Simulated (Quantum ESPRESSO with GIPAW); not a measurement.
## Solid-state NMR of KZnF3 by GIPAW

Aim: the magnetic shielding of every site in KZnF3.

Method: DFT, PBE, plane-wave PAW (pslibrary 1.0.0 recipes), scalar-relativistic, GIPAW; a patched development version of the program, in Quantum ESPRESSO with GIPAW 8.0dev (patched build).

### 1. Starting point

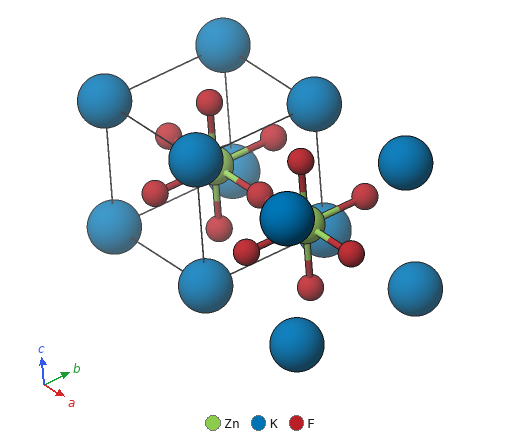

The cell as given, from a free direction (zinc green, potassium blue, fluorine red). 2×1×1 cells are drawn. Some periodic images of atoms are drawn too.

The cell is an entry of the Crystallography Open Database; it need not be the form that is stable at ambient conditions.

A relaxation of the atoms beforehand (Quantum ESPRESSO with GIPAW) moved none by more than 0.003 Å.

### 2. Self-consistent run

The shielding is a linear response of the occupied states, which this run provides. It is converged far beyond what an energy needs, since the response uses the wavefunctions themselves. No empty states are asked for: the response is solved without them. The mesh has a spacing of 0.32 Å⁻¹ at most. The PAW files were made with ld1.x from the pslibrary 1.0.0 recipes, with GIPAW reconstruction switched on (the recipe of F slightly mended, as the packaged one fails to give a sound file).

Input file scf.in:

```
&control
  calculation = 'scf'
  prefix = 'x'
  outdir = './tmp/'
  pseudo_dir = './'
/
&system
  ibrav = 0
  nat = 5
  ntyp = 3
  ecutwfc = 55
  ecutrho = 330
  nbnd = 21
/
&electrons
  conv_thr = 1.0d-10
  mixing_beta = 0.7
  electron_maxstep = 100
/
ATOMIC_SPECIES
  Zn 65.380 Zn.pbe-dn-kjpaw_psl.1.0.0-gipaw.UPF
  K 39.098 K.pbe-spn-kjpaw_psl.1.0.0-gipaw.UPF
  F 18.998 F.pbe-n-kjpaw_psl.1.0.0-gipaw.UPF
CELL_PARAMETERS angstrom
  4.05000000 0.00000000 0.00000000
  0.00000000 4.05000000 0.00000000
  0.00000000 0.00000000 4.05000000
ATOMIC_POSITIONS crystal
  Zn 0.50000000 0.50000000 0.50000000
  K 0.00000000 0.00000000 0.00000000
  F 0.50000000 0.00000000 0.50000000
  F 0.00000000 0.50000000 0.50000000
  F 0.50000000 0.50000000 0.00000000
K_POINTS automatic
  5 5 5 0 0 0
```

Launch:

```console
mpirun -np 4 pw.x -nk 4 -in scf.in > scf.out
```

Log:

```text
using ibrav=0 with symmetry is DISCOURAGED, use correct ibrav instead

     bravais-lattice index     =            0
     lattice parameter (alat)  =       7.6534  a.u.
     unit-cell volume          =     448.2927 (a.u.)^3
     number of atoms/cell      =            5
     number of atomic types    =            3
     number of electrons       =        42.00
     number of Kohn-Sham states=           21
     kinetic-energy cutoff     =      55.0000  Ry
     charge density cutoff     =     330.0000  Ry
     scf convergence threshold =      1.0E-10
     mixing beta               =       0.7000
     number of iterations used =            8  plain     mixing
     Exchange-correlation= SLA-PW-PBX-PBC
                           (   1   4   3   4   0   0   0)
[...]
Zn               12.00    65.38000     Zn( 1.00)
     K                 9.00    39.09800     K ( 1.00)
     F                 7.00    18.99800     F ( 1.00)

     48 Sym. Ops., with inversion, found
[...]
number of k points=    10
[...]
Dense  grid:    45385 G-vectors     FFT dimensions: (  45,  45,  45)

     Smooth grid:    24837 G-vectors     FFT dimensions: (  40,  40,  40)

     Check: negative core charge=   -0.000002

     Initial potential from superposition of free atoms

     starting charge      41.9775, renormalised to      42.0000
     Starting wfcs are   29 randomized atomic wfcs

     Self-consistent Calculation

     iteration #  1     ecut=    55.00 Ry     beta= 0.70
     Davidson diagonalization with overlap
     ethr =  1.00E-02,  avg # of iterations =  1.6

     total energy              =    -535.05743766 Ry
     estimated scf accuracy    <       0.47922410 Ry

     iteration #  2     ecut=    55.00 Ry     beta= 0.70
     Davidson diagonalization with overlap
     ethr =  1.14E-03,  avg # of iterations =  3.2

     total energy              =    -535.20016291 Ry
     estimated scf accuracy    <       0.42621282 Ry

     iteration #  3     ecut=    55.00 Ry     beta= 0.70
     Davidson diagonalization with overlap
     ethr =  1.01E-03,  avg # of iterations =  2.0

     total energy              =    -535.27935011 Ry
     estimated scf accuracy    <       0.00354923 Ry

[...]
total energy              =    -535.28209069 Ry
[...]
iteration # 11     ecut=    55.00 Ry     beta= 0.70
     Davidson diagonalization with overlap
     ethr =  9.56E-13,  avg # of iterations =  5.5

     total energy              =    -535.28209069 Ry
     estimated scf accuracy    <          1.1E-09 Ry

     iteration # 12     ecut=    55.00 Ry     beta= 0.70
     Davidson diagonalization with overlap
     ethr =  9.56E-13,  avg # of iterations =  3.6

     End of self-consistent calculation
     [one-electron energies left out]

!    total energy              =    -535.28209069 Ry
     total all-electron energy =     -5396.156035 Ry
     estimated scf accuracy    <          2.2E-13 Ry

     The total energy is the sum of the following terms:
     one-electron contribution =    -160.84867999 Ry
     hartree contribution      =     115.52473383 Ry
     xc contribution           =     -87.62204153 Ry
     ewald contribution        =    -218.00757669 Ry
     one-center paw contrib.   =    -184.32852632 Ry

     convergence has been achieved in  12 iterations
[...]
JOB DONE.
```

The job ended after 14 s (4 MPI ranks of Arm Neoverse V1, shared host; peak memory 0.63 GiB; 57 s of CPU time).

It converged in 12 cycles to an estimated accuracy of 2e-13 Ry, on 10 irreducible k-points.

### 3. GIPAW: job nmr

A uniform field breaks periodicity, so gipaw.x applies it as a wave of small q and takes the limit. It solves for the first-order states, builds the induced current and gets the field at each nucleus by Biot–Savart; the PAW spheres add what the smooth waves miss near the nuclei. pawproj makes the reconstruction use the PAW data sets' own projectors.

Input file nmr.in:

```
&inputgipaw
  job = 'nmr'
  prefix = 'x'
  tmp_dir = './tmp/'
  restart_mode = 'from_scratch'
  verbosity = 'low'
  q_gipaw = 0.01
  spline_ps = .true.
  conv_threshold = 1.0d-11
  use_nmr_macroscopic_shape = .false.
  pawproj(1) = .true.
  pawproj(2) = .true.
  pawproj(3) = .true.
/
```

Launch:

```console
mpirun -np 4 gipaw.x -in nmr.in > nmr.out
```

Log:

```text
[banner, memory and clock lines left out]
[a note of our patched build left out]

     Parallelizing q-star over 1 images

     IMPORTANT: XC functional enforced from input :
     Exchange-correlation= PBE
                           (   1   4   3   4   0   0   0)
     Any further DFT definition will be discarded
     Please, verify this is what you really want

     Check: negative core charge=   -0.000002
[...]
projs nearly linearly dependent: l=0  n1,n2= 1, 2  s=  0.99585241
[...]
alpha_pv=     53.7542 eV

     spline_ps is .false., expect some extrapolation errors

     q-space interpolation up to    66.00 Rydberg

     GIPAW job: nmr
     NMR macroscopic correction: no
[...]
Computing the magnetic susceptibility     isolve=0    ethr=  0.1000E-10
     Starting from scratch
     k-point #    1 of    10      pool #  1    cpu time:       1.3
[...]
End of magnetic susceptibility calculation

     f-sum rule (1st term):
           -32.3686          0.0000          0.0000
             0.0000        -32.3686          0.0000
             0.0000          0.0000        -32.3686

     f-sum rule (2nd term):
            -1.2056          0.0000          0.0000
             0.0000         -1.2056          0.0000
             0.0000          0.0000         -1.2056

     f-sum rule (should be   -33.5656):
           -33.5742          0.0000          0.0000
             0.0000        -33.5742          0.0000
             0.0000          0.0000        -33.5742

[... susceptibilities left out ...]
     Contributions to the NMR chemical shifts: -------------------------------

     Macroscopic shape contribution in ppm:                    0.00
             0.0000          0.0000          0.0000
             0.0000          0.0000          0.0000
             0.0000          0.0000          0.0000

     Core contribution in ppm:

     Atom  1  Zn  pos: (  0.500000  0.500000  0.500000)  core sigma:        2275.73
     Atom  2  K   pos: (  0.000000  0.000000  0.000000)  core sigma:        1193.41
     Atom  3  F   pos: (  0.500000  0.000000  0.500000)  core sigma:         306.42
     Atom  4  F   pos: (  0.000000  0.500000  0.500000)  core sigma:         306.42
     Atom  5  F   pos: (  0.500000  0.500000  0.000000)  core sigma:         306.42

     Bare contribution in ppm:

     Atom  1  Zn  pos: (  0.500000  0.500000  0.500000)  bare sigma:          38.19
[...]
Atom  2  K   pos: (  0.000000  0.000000  0.000000)  bare sigma:         119.92
[...]
Atom  3  F   pos: (  0.500000  0.000000  0.500000)  bare sigma:          95.57
[...]
Atom  4  F   pos: (  0.000000  0.500000  0.500000)  bare sigma:          95.57
[...]
Atom  5  F   pos: (  0.500000  0.500000  0.000000)  bare sigma:          95.57
[...]
Diamagnetic contribution in ppm:

     Atom  1  Zn  pos: (  0.500000  0.500000  0.500000)  dia sigma:         216.07
[...]
Atom  2  K   pos: (  0.000000  0.000000  0.000000)  dia sigma:          -4.06
[...]
Atom  3  F   pos: (  0.500000  0.000000  0.500000)  dia sigma:          43.00
[...]
Atom  4  F   pos: (  0.000000  0.500000  0.500000)  dia sigma:          43.00
[...]
Atom  5  F   pos: (  0.500000  0.500000  0.000000)  dia sigma:          43.00
[...]
Paramagnetic contribution in ppm:

     Atom  1  Zn  pos: (  0.500000  0.500000  0.500000)  para sigma:         957.60
[...]
Atom  2  K   pos: (  0.000000  0.000000  0.000000)  para sigma:        -215.35
[...]
Atom  3  F   pos: (  0.500000  0.000000  0.500000)  para sigma:         207.88
[...]
Atom  4  F   pos: (  0.000000  0.500000  0.500000)  para sigma:         207.88
[...]
Atom  5  F   pos: (  0.500000  0.500000  0.000000)  para sigma:         207.88
[...]
Paramagnetic US occ-occ contribution in ppm:

     Atom  1  Zn  pos: (  0.500000  0.500000  0.500000)  para_oo sigma:          -9.06
[...]
Atom  2  K   pos: (  0.000000  0.000000  0.000000)  para_oo sigma:          -0.90
[...]
Atom  3  F   pos: (  0.500000  0.000000  0.500000)  para_oo sigma:          -1.25
[...]
Atom  4  F   pos: (  0.000000  0.500000  0.500000)  para_oo sigma:          -1.25
[...]
Atom  5  F   pos: (  0.500000  0.500000  0.000000)  para_oo sigma:          -1.25
[...]
Paramagnetic US L_R Q_R contribution in ppm:

     Atom  1  Zn  pos: (  0.500000  0.500000  0.500000)  para_lq sigma:       -1675.11
[...]
Atom  2  K   pos: (  0.000000  0.000000  0.000000)  para_lq sigma:         104.00
[...]
Atom  3  F   pos: (  0.500000  0.000000  0.500000)  para_lq sigma:        -320.60
[...]
Atom  4  F   pos: (  0.000000  0.500000  0.500000)  para_lq sigma:        -320.60
[...]
Atom  5  F   pos: (  0.500000  0.500000  0.000000)  para_lq sigma:        -320.60
[...]
Total NMR chemical shifts in ppm: ---------------------------------------
     (adopting the Simpson convention for anisotropy and asymmetry)-----------

     Atom  1  Zn  pos: (  0.500000  0.500000  0.500000)  Total sigma:        1803.40
          1803.4022         -0.0000          0.0000
            -0.0000       1803.4022         -0.0000
            -0.0000          0.0000       1803.4022

     Zn      1    anisotropy:      0.00    eta:    0.0000
[...]
Atom  2  K   pos: (  0.000000  0.000000  0.000000)  Total sigma:        1197.02
          1197.0232          0.0000          0.0000
             0.0000       1197.0232          0.0000
             0.0000          0.0000       1197.0232

     K       2    anisotropy:      0.00    eta:    0.0000
[...]
Atom  3  F   pos: (  0.500000  0.000000  0.500000)  Total sigma:         331.03
           320.1292          0.0000         -0.0000
            -0.0000        352.8181          0.0000
             0.0000          0.0000        320.1292

     F       3    anisotropy:     32.69    eta:    0.0000
[...]
Atom  4  F   pos: (  0.000000  0.500000  0.500000)  Total sigma:         331.03
[... its tensor is left out ...]
     Atom  5  F   pos: (  0.500000  0.500000  0.000000)  Total sigma:         331.03
[... its tensor is left out ...]
```

Elapsed: 80 s, on 4 MPI ranks; peak memory 0.35 GiB; 5.3 min of CPU time.

The f-sum rule is met to 0.0086 of 33.6 (0.03 %). Converged shieldings require that this miss be small, but a small miss does not prove them.

From the symmetric part of each tensor, with principal values σ11 ≤ σ22 ≤ σ33: σ_iso is their mean, the span is σ33 − σ11 and the skew 3(σ_iso − σ22)/span. (gipaw.x prints an anisotropy in another convention.)

```csv
site,atom no.,atoms in cell,σ_iso (ppm),span (ppm),skew
Zn,1,1,1803,0,-
K,2,1,1197.0,0.0,-
F,3,3,331.0,32.7,1.00
```

The macroscopic shape term is switched off. For a spherical sample the valence susceptibility of this run would add about 9 ppm to every site, a rough estimate, since the susceptibility converges slowly and lacks part of the PAW terms. Differences within the crystal don't depend on it, but shieldings of different compounds can't be compared to better than a few ppm without it.

Zn and K sit on cubic site symmetry, where the tensor must be isotropic. An axis of order three or more runs through F, so two principal values coincide and the skew is ±1. In this run the largest span is that of F (site symmetry 4/mmm), with principal values 320.1, 320.1 and 352.8 ppm.

How the isotropic values are made up (ppm). The core part is that of the free atom's core; bare is the current of the smooth valence states; the last two are what the PAW spheres add to the diamagnetic and the paramagnetic current:

```csv
site,core,bare,"reconstruction, dia","reconstruction, para"
Zn,2275.7,38.2,216.1,-726.6
K,1193.4,119.9,-4.1,-112.2
F,306.4,95.6,43.0,-114.0
```

### 4. Sites, surroundings and shifts

Spectra are read against a reference compound, and shifts rise as shieldings fall. A slope other than one corrects for the functional's tendency to overstate or understate differences of shielding.

Shifts follow from reference lines fitted to measured solids with this functional and these files. 19F: δ = (115.5 − σ) / 1.179, zero at CFCl3, fitted to 7 measured values, from BaF2, CdF2, KF, LiF, MgF2, NaF and ZnF2, with a scatter of 6.5 ppm r.m.s. (CaF2 fall off this line, as semilocal functionals put their cations' empty d or f shells too low, and are left out), on σ without the shape term. Kinds of site that fitted badly were split off after the misses were seen, so the scatter is that of the points kept.

Covalently bonded atoms count as neighbours within 1.18 times the sum of their radii. Otherwise a cation's neighbours lie within 1.2 times its shortest bond (1.3 for large cations, each anion's radius taken off where they differ), and an anion's are the cations that count it.

```csv
site,atom no.,atoms in cell,surroundings,bonds (Å),δ_iso (ppm)
Zn,1,1,ZnF6,2.025,-
K,2,1,KF12,2.864,-
F,3,3,bound to Zn2K4,2.02 to 2.86,-182.8
```

Simulated spectrum, 19F MAS at 100 kHz, 9.4 T (376.7 MHz), lines broadened by 2 ppm; rigid lattice, with dipolar and J couplings left out: a single narrow line at -182.8 ppm.

### 5. What the settings change

Each row names what was changed: the other centring of the mesh tests the sampling; another mesh tests the sampling of the zone.

Changes of σ_iso (ppm) against the run above (PBE, cutoffs 55 and 330 Ry, mesh 5×5×5, 6.2 min). Times are CPU times of pw.x and gipaw.x together, on 4 MPI ranks of Arm Neoverse V1, shared host; on a shared host they are rough.

```csv
run,CPU time,f-sum miss,Zn,K,F
mesh shifted,6.1 min,0.0086,+0.1,+0.0,+0.1
mesh 6×6×6,11 min,0.0086,+0.1,+0.0,+0.1
```

The largest move is +0.1 ppm, on Zn, from mesh shifted.

### 6. Summary of results

```yaml
19f_shift: -182.8 ppm
39k_shielding_without_shape_term: 1197.0 ppm
67zn_shielding_without_shape_term: 1803 ppm
```

What this shows: 19F has one site (bound to Zn2K4), with isotropic shift -182.8 ppm. Going to mesh 6×6×6 changes no isotropic shielding by more than 0.08 ppm, so the main run is converged in that respect. A higher cutoff was not carried through on these files. This build of gipaw.x prints that it is not audited and that its numbers are no references by themselves. It also reports spline_ps as false although the input sets it; why was not traced.

[Banner, clock, file and message-heading lines were taken out of the pw.x and gipaw.x logs.]

[Logs are printed without paths, hosts, clocks, repeated set-up lines and the standing remarks that a program may print on its own settings, such as how far it seeks lower states.]

[Hosts, paths, dates, database ids (printed as entryN), source tags and the programs' standing remarks are cut or masked in the printed files.]

[Where no reference line passes its bar on scatter, no shift is given, so a measured shift of this compound may stand uncompared.]
